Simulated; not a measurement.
# EuCoGe₃: single-point calculation (part 1 of 2)

- system: EuCoGe₃ (I4mm, 10 atoms in the cell)
- method: DFT PBE+U, scalar-relativistic, plane waves, PAW, Ueff = 6 eV on Eu f, spin-polarised

The structure derives from a Materials Project entry. Figures and captions count atoms from 1; the log counts them from 0 in places.

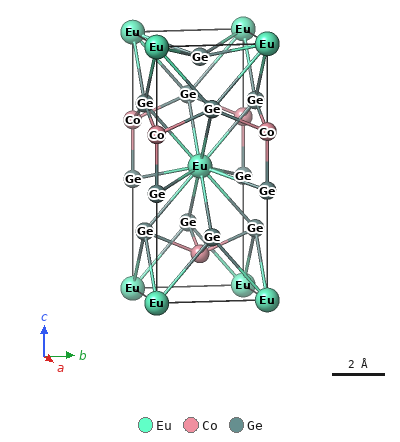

**Figure 1.** The input geometry (ball-and-stick view of the cell of the calculation, seen slightly off an axis).

## Input file
```yaml
crystal:
  lattice:
    - [4.3542630532, 0.0, 0.0]
    - [0.0, 4.3542630532, 0.0]
    - [0.0, 0.0, 9.9514132429]
  atoms:
    - { symbol: Eu, position: [0.0, 0.0, 0.9993532842], spin: 7.0 }
    - { symbol: Co, position: [0.0, 0.0, 0.6567996481], spin: 1.5 }
    - { symbol: Ge, position: [0.0, 0.0, 0.426203599] }
    - { symbol: Ge, position: [0.0, 0.5, 0.2503737194] }
    - { symbol: Ge, position: [0.5, 0.0, 0.2503737194] }
    - { symbol: Eu, position: [0.5, 0.5, 1.4993532842], spin: -7.0 }
    - { symbol: Co, position: [0.5, 0.5, 1.1567996481], spin: -1.5 }
    - { symbol: Ge, position: [0.5, 0.5, 0.926203599] }
    - { symbol: Ge, position: [0.5, 1.0, 0.7503737194] }
    - { symbol: Ge, position: [1.0, 0.5, 0.7503737194] }
basis:
  ecutwfc: 420
  ecutrho_ratio: 4
kpoints:
  mp_grid: { grid: [3, 3, 2] }
hamiltonian:
  xc: pbe
  hubbard: { sites: [{ species: Eu, l: f, u_eff: 6.0 }] }
scf:
  occupations: { method: gaussian, width: 0.05 }
output:
  forces: true
  stress: true
  eigenvalues: true
  populations: true
  hubbard: { sites: [{ species: Eu, l: f }] }
magnetization:
  spin_polarized: true
```

Launched with:
```bash
dft run input.yaml --threads 4 --pin off --max-ram 10240MiB --backend cpu --events-out ev --progress --plain --runs-dir out
```

## Log
```
Eu: projections on atomic orbitals take those of the free atom [Kr 4d10] 4f7 5s2 5p6 5d0 6s2, of charge +0.00 (hamiltonian.pseudopotentials.projection_atoms); the dataset's partial waves leave at most 1.0e-3 of an orbital's norm unspanned inside its sphere
Co: projections on atomic orbitals take those of the free atom [Ne] 3s2 3p6 3d7 4s2, of charge +0.00 (hamiltonian.pseudopotentials.projection_atoms); the dataset's partial waves leave at most 1.4e-6 of an orbital's norm unspanned inside its sphere
Ge: projections on atomic orbitals take those of the free atom [Ar] 3d10 4s2 4p2, of charge +0.00 (hamiltonian.pseudopotentials.projection_atoms); the dataset's partial waves leave at most 1.2e-6 of an orbital's norm unspanned inside its sphere
Engine: dft, x86_64-unknown-linux-gnu
Pseudopotentials: kind: paw
Pseudopotential: Eu, paw, valence charge 17, recommended cutoff 420 eV (normal), Eu.paw
Pseudopotential: Co, paw, valence charge 17, recommended cutoff 420 eV (normal), Co.paw
Pseudopotential: Ge, paw, valence charge 14, recommended cutoff 420 eV (normal), Ge.paw
Functional definition: PBE
  parameter kappa = 0.804
  parameter beta = 0.06672455060314922
  exchange = pbe_x(kappa = kappa, mu = beta*pi^2/3)
  correlation = pbe_c(beta = beta)
Crystal: 10 atoms, lattice volume = 188.675 Å³
Basis set: ecut = 420 eV, 3681 PW (Γ), exchange–correlation on 60×60×144 points (8 copies of the dense FFT grid, shifted against one another)
Bands: 102, of which v1, the nominal top of the filled ones, is band 76 counted from 1 (75 counted from 0)
Symmetry: 8 space group operations
Space group: P4mm (ITA 99), of the structure as read, at distance tolerance 5.7e-5 Å
Magnetic group: BNS 99.170 (UNI 830), of the structure as read, at distance tolerance 5.7e-5 Å
k-points: 6 of 18
Non-local potential: Eu, projectors of the file, l = 0: 3, l = 1: 2, l = 2: 2, l = 3: 3
Non-local potential: Co, projectors of the file, l = 0: 3, l = 1: 2, l = 2: 3, l = 3: 1
Non-local potential: Ge, projectors of the file, l = 0: 2, l = 1: 2, l = 2: 3, l = 3: 1
PAW form: soft (Blöchl's): semilocal exchange-correlation on the pseudo side does not see the compensation charge
PAW one-centre angular grid: Eu, 590 points (default); XC on 64 Gauss nodes
PAW one-centre angular grid: Co, 590 points (default); XC on 64 Gauss nodes
PAW one-centre angular grid: Ge, 590 points (default); XC on 64 Gauss nodes
Initial density: superposition of atomic densities (chi_scale 0.1, normalization cell)
Starting moments: Σ|m| = 3 μB on 2 of 10 sites
Starting magnetic order: antiferromagnet; a translation exchanges its spin sublattices: spin-degenerate at every k-point
Initial wavefunctions: pseudopotential atomic-orbital guess
Functional: x = pbe(κ = 0.804, μ = 0.2195149727645171), c = pbe(β = 0.06672455060314922)
SCF iter   1: F=—  HF=-53560.310735 eV  |F-HF|=—  |Δ(HF+E_count)|=         —  Δρ=9.40e-2 (↑9.40e-2 ↓9.40e-2)  dr2=4.78e1  dr2_m=5.49e0  M=0.000 μB ∫|m|=14.482 μB  β_m=0.30  ethr=3.10e-3  ⟨swp⟩=5.9  Hψ=4308  notcnv=0  defer=22
preconditioner: auto → Resta (q_TF=auto, 2.632 Å⁻¹)  ε∞=3.8  [insulator: Δε(μ)=0.590 eV  Ē_g=18.566 eV  σ=0.050 eV  W_gap=1.00  n_scr=56 (ndim 8)  ℏωp=31.1 eV  f_vac=0.000  D(μ)=0.00/eV (n_scr^D=0)  ε∞_Penn≈3.8]
spin=Collinear: Resta preconditioning applied to the charge; magnetization (m = ρ↑ − ρ↓) channel mixes plain (no charge-response kernel on spin).
SCF iter   2: F=—  HF=-53562.993943 eV  |F-HF|=—  |Δ(HF+E_count)|=    2.68e0  Δρ=1.38e-1 (↑1.38e-1 ↓1.38e-1)  dr2=1.04e2  dr2_m=7.84e-1  M=0.000 μB ∫|m|=16.108 μB  β_m=0.18  ethr=3.10e-3  ⟨swp⟩=3.3  Hψ=2862  notcnv=0
SCF iter   3: F=—  HF=-53557.767844 eV  |F-HF|=—  |Δ(HF+E_count)|=    5.23e0  Δρ=3.66e-2 (↑3.66e-2 ↓3.66e-2)  dr2=3.06e0  dr2_m=1.86e0  M=-0.000 μB ∫|m|=15.044 μB  β_m=0.10  ethr=3.10e-3  ⟨swp⟩=2.1  Hψ=2490  notcnv=0
SCF iter   4: F=—  HF=-53558.137861 eV  |F-HF|=—  |Δ(HF+E_count)|=   3.70e-1  Δρ=3.33e-2 (↑3.33e-2 ↓3.33e-2)  dr2=2.32e0  dr2_m=9.76e-1  M=-0.000 μB ∫|m|=15.228 μB  β_m=0.20  ethr=2.01e-3  ⟨swp⟩=3.3  Hψ=1558  notcnv=0
SCF iter   5: F=—  HF=-53559.269551 eV  |F-HF|=—  |Δ(HF+E_count)|=    1.13e0  Δρ=1.60e-2 (↑1.60e-2 ↓1.60e-2)  dr2=7.90e-1  dr2_m=2.61e-1  M=0.000 μB ∫|m|=15.035 μB  β_m=0.46  ethr=1.53e-3  ⟨swp⟩=5.0  Hψ=3986  notcnv=0
SCF iter   6: F=—  HF=-53559.535803 eV  |F-HF|=—  |Δ(HF+E_count)|=   2.66e-1  Δρ=1.57e-2 (↑1.54e-2 ↓1.57e-2)  dr2=1.78e0  dr2_m=4.03e-2  M=-0.006 μB ∫|m|=14.699 μB  β_m=0.51  ethr=5.19e-4  ⟨swp⟩=3.8  Hψ=2377  notcnv=0
SCF iter   7: F=—  HF=-53559.461162 eV  |F-HF|=—  |Δ(HF+E_count)|=   7.46e-2  Δρ=1.07e-2 (↑1.07e-2 ↓6.72e-3)  dr2=5.95e-1  dr2_m=1.05e-2  M=0.014 μB ∫|m|=14.455 μB  β_m=0.48  ethr=5.19e-4  ⟨swp⟩=3.4  Hψ=1614  notcnv=0
SCF iter   8: F=—  HF=-53559.496439 eV  |F-HF|=—  |Δ(HF+E_count)|=   3.53e-2  Δρ=1.41e-2 (↑1.05e-2 ↓1.41e-2)  dr2=1.25e0  dr2_m=8.16e-3  M=-0.023 μB ∫|m|=14.437 μB  β_m=0.35  ethr=3.91e-4  ⟨swp⟩=2.4  Hψ=1774  notcnv=0
SCF iter   9: F=—  HF=-53559.474459 eV  |F-HF|=—  |Δ(HF+E_count)|=   2.20e-2  Δρ=4.49e-3 (↑2.69e-3 ↓4.49e-3)  dr2=8.73e-2  dr2_m=5.61e-3  M=-0.004 μB ∫|m|=14.415 μB  β_m=0.48  ethr=3.91e-4  ⟨swp⟩=2.3  Hψ=1473  notcnv=0
SCF iter  10: F=—  HF=-53559.500576 eV  |F-HF|=—  |Δ(HF+E_count)|=   2.61e-2  Δρ=1.64e-3 (↑1.41e-3 ↓1.64e-3)  dr2=7.78e-3  dr2_m=2.12e-3  M=-0.001 μB ∫|m|=14.324 μB  β_m=0.74  ethr=5.74e-5  ⟨swp⟩=2.0  Hψ=1312  notcnv=0
SCF iter  11: F=—  HF=-53559.515123 eV  |F-HF|=—  |Δ(HF+E_count)|=   1.45e-2  Δρ=2.23e-3 (↑2.23e-3 ↓1.60e-3)  dr2=1.17e-2  dr2_m=2.80e-3  M=0.001 μB ∫|m|=14.335 μB  β_m=0.74  ethr=5.12e-6  ⟨swp⟩=4.2  Hψ=2487  notcnv=0
SCF iter  12: F=—  HF=-53559.516812 eV  |F-HF|=—  |Δ(HF+E_count)|=   1.69e-3  Δρ=1.40e-3 (↑1.20e-3 ↓1.40e-3)  dr2=8.66e-3  dr2_m=5.14e-4  M=-0.002 μB ∫|m|=14.322 μB  β_m=0.66  ethr=5.12e-6  ⟨swp⟩=2.5  Hψ=2598  notcnv=0
SCF iter  13: F=—  HF=-53559.516162 eV  |F-HF|=—  |Δ(HF+E_count)|=   6.50e-4  Δρ=5.09e-4 (↑5.09e-4 ↓4.27e-4)  dr2=1.27e-3  dr2_m=5.63e-6  M=0.001 μB ∫|m|=14.321 μB  β_m=0.55  ethr=5.12e-6  ⟨swp⟩=3.3  Hψ=2005  notcnv=0
SCF iter  14: F=—  HF=-53559.517068 eV  |F-HF|=—  |Δ(HF+E_count)|=   9.06e-4  Δρ=4.20e-4 (↑4.19e-4 ↓4.20e-4)  dr2=7.26e-4  dr2_m=1.48e-4  M=0.000 μB ∫|m|=14.315 μB  β_m=0.62  ethr=8.35e-7  ⟨swp⟩=1.8  Hψ=1308  notcnv=0
SCF iter  15: F=—  HF=-53559.517481 eV  |F-HF|=—  |Δ(HF+E_count)|=   4.13e-4  Δρ=2.40e-4 (↑2.31e-4 ↓2.40e-4)  dr2=1.98e-4  dr2_m=4.07e-5  M=0.000 μB ∫|m|=14.318 μB  β_m=0.59  ethr=4.78e-7  ⟨swp⟩=3.2  Hψ=2430  notcnv=0
Initial density: handed on by an earlier stage of this run
Starting moments: Σ|m| = 3 μB on 2 of 10 sites; this step starts from the density that it was given
iter 1 solved again at ethr=1.89e-7 eV; its pass at ethr=6.58e-7 eV (dr2=2.88e-4 eV) is discarded
SCF iter   1: F=—  HF=-53559.517605 eV  |F-HF|=—  |Δ(HF+E_count)|=         —  Δρ=1.47e-4 (↑1.36e-4 ↓1.47e-4)  dr2=9.74e-5  dr2_m=4.30e-6  M=0.000 μB ∫|m|=14.314 μB  ethr=1.89e-7  ⟨swp⟩=3.7  Hψ=8698  notcnv=0
iteration 1: the SCF starts in the orbital order of the open f shells that the search before it chose, by its bands or by converging an SCF in each of two, with that order's moments; no other order was found more than 0.2 meV higher (one found slightly lower counts as degenerate)
preconditioner: auto → Resta (q_TF=auto, 2.632 Å⁻¹)  ε∞=3.7  [insulator: Δε(μ)=0.086 eV  Ē_g=18.992 eV  σ=0.050 eV  W_gap=0.70  n_scr=56 (ndim 8)  ℏωp=31.1 eV  f_vac=0.000  D(μ)=5.14/eV (n_scr^D=38)  ε∞_Penn≈3.7]
spin=Collinear: Resta preconditioning applied to the charge; magnetization (m = ρ↑ − ρ↓) channel mixes plain (no charge-response kernel on spin).
SCF iter   2: F=—  HF=-53559.518698 eV  |F-HF|=—  |Δ(HF+E_count)|=         —  Δρ=1.72e-3 (↑1.72e-3 ↓1.72e-3)  dr2=2.03e-2  dr2_m=2.78e-6  M=0.001 μB ∫|m|=14.314 μB  β_m=0.30  ethr=6.41e-8  ⟨swp⟩=3.0  Hψ=2319  notcnv=0
Mixer restart at iter 2: flushing history
SCF iter   3: F=—  HF=-53559.522416 eV  |F-HF|=—  |Δ(HF+E_count)|=   3.72e-3  Δρ=3.86e-3 (↑3.86e-3 ↓3.86e-3)  dr2=9.76e-2  dr2_m=1.12e-5  M=-0.003 μB ∫|m|=14.309 μB  β_m=0.19  ethr=6.41e-8  ⟨swp⟩=3.4  Hψ=3168  notcnv=0  recentre
SCF iter   4: F=—  HF=-53559.517622 eV  |F-HF|=—  |Δ(HF+E_count)|=   4.79e-3  Δρ=1.93e-4 (↑1.93e-4 ↓1.85e-4)  dr2=3.52e-4  dr2_m=1.08e-6  M=0.000 μB ∫|m|=14.313 μB  β_m=0.16  ethr=6.41e-8  ⟨swp⟩=3.0  Hψ=3027  notcnv=0
SCF iter   5: F=—  HF=-53559.517610 eV  |F-HF|=—  |Δ(HF+E_count)|=   1.21e-5  Δρ=7.21e-5 (↑6.55e-5 ↓7.21e-5)  dr2=4.71e-5  dr2_m=7.68e-7  M=-0.000 μB ∫|m|=14.313 μB  β_m=0.20  ethr=6.41e-8  ⟨swp⟩=1.8  Hψ=1282  notcnv=0
SCF iter   6: F=—  HF=-53559.517605 eV  |F-HF|=—  |Δ(HF+E_count)|=   4.31e-6  Δρ=6.98e-5 (↑6.65e-5 ↓6.98e-5)  dr2=1.94e-5  dr2_m=6.10e-8  M=0.000 μB ∫|m|=14.313 μB  β_m=0.30  ethr=3.10e-8  ⟨swp⟩=2.0  Hψ=1660  notcnv=0
SCF iter   7: F=—  HF=-53559.517605 eV  |F-HF|=—  |Δ(HF+E_count)|=   4.00e-7  Δρ=3.58e-5 (↑3.20e-5 ↓3.58e-5)  dr2=4.75e-6  dr2_m=3.20e-8  M=0.000 μB ∫|m|=14.313 μB  β_m=0.57  ethr=1.28e-8  ⟨swp⟩=1.8  Hψ=1441  notcnv=0
SCF iter   8: F=—  HF=-53559.517606 eV  |F-HF|=—  |Δ(HF+E_count)|=   6.96e-7  Δρ=3.23e-5 (↑2.98e-5 ↓3.23e-5)  dr2=5.96e-6  dr2_m=7.56e-9  M=0.000 μB ∫|m|=14.312 μB  β_m=0.60  ethr=3.13e-9  ⟨swp⟩=2.0  Hψ=2055  notcnv=0
SCF iter   9: F=—  HF=-53559.517605 eV  |F-HF|=—  |Δ(HF+E_count)|=   2.84e-7  Δρ=2.31e-6 (↑2.31e-6 ↓1.36e-6)  dr2=3.22e-8  dr2_m=2.57e-9  M=0.000 μB ∫|m|=14.312 μB  β_m=0.56  ethr=3.13e-9  ⟨swp⟩=1.3  Hψ=1228  notcnv=0
SCF iter  10: F=-53559.517605 eV  HF=-53559.517605 eV  |F-HF|=3.92e-8  |Δ(HF+E_count)|=  2.11e-10  Δρ=3.41e-6 (↑3.41e-6 ↓2.27e-6)  dr2=4.87e-8  dr2_m=1.52e-9  M=0.000 μB ∫|m|=14.312 μB  ethr=2.12e-11  ⟨swp⟩=4.9  Hψ=5027  notcnv=0
SCF 1 converged in 10 iterations: F = -53559.517605 eV  dr2 = 4.87e-8
  greatest PAW one-centre occupation: 1.000 electrons in one spin orbital (limit 2), on the Co atom at site 6 (counted from 0), in its partial waves of l = 1
SCF converged after 25 iterations (15 of them in the search for the orbital order of the open f shells)
Magnetization: 0.0000 μB (76.0000 up, 76.0000 down)
Absolute magnetization: 14.3207 μB (∫|ρ↑−ρ↓|, with the PAW one-centre terms)
Spin contamination: 7.0271 ħ² per cell (⟨S²⟩ above its minimum at these occupations)
Per-site moments (μB) at R_I (Å): [(6.878402859720335, 1.3050722960439003), (-0.014131101116690891, 0.9465870879193404), (0.004772897883370256, 0.9465870879193404), (0.005368478031888219, 0.9767651964067736), (0.005368478031888842, 0.9767651964067736), (-6.878401329065384, 1.3050722960439005), (0.01415561263516152, 0.94658708791934), (-0.004774163520606874, 0.94658708791934), (-0.005369590168602977, 0.9767651964067736), (-0.0053695901686032915, 0.9767651964067736)]
Free energy (F): -53559.517605 eV
Harris-Foulkes:  -53559.517605 eV  (|F-HF|=3.92e-8)
Internal energy: -53559.511197 eV  (E = F + TS)
E sigma→0 (E₀):  -53559.514401 eV
Entropy (-TS):   -0.006408 eV (-0.641 meV/atom)
Fermi energy:    12.481036 eV
--- Per-component energies (eV) ---
  E_band       = -1165.799367
  E_kinetic    = 2288.250031
  E_local      = -23916.262258  (includes V_loc(G=0)·N_el)
  E_nonlocal   = 4369.324413
  E_hartree    = 10321.475579
  E_xc         = -1130.651126
  E_vxc        = -1210.204191  (∫ρ·V_xc dr)
  E_hubbard    = 0.462827  (on-site DFT+U / exact-exchange correction)
  E_vhub       = -40.778668  (the Hubbard potential's part of the band-sum identity)
  E_paw        = -27926.171171  (= ΣΔE_a)
  E_vpaw       = -3299.105032  (= ΣTr[D̂ρ^β])
  E_aug_tail   = 0.001892  (compensation charges beyond the density's cutoff)
  E_ewald      = -17565.941384
  E_smearing   = -0.006408  (= −TS)
  E_closure    = -0.000000  (closes the sum)
  Σ components = -53559.517605   (vs F -53559.517605, Δ=0.00e0)
```

Run time: the PBE+U single point behind this (10 atoms in its input) needed 31 s of wall time on 4 threads of Intel Xeon at 2.7 GHz, with a peak memory of 0.93 GiB. The host was shared, and the program was a development build.
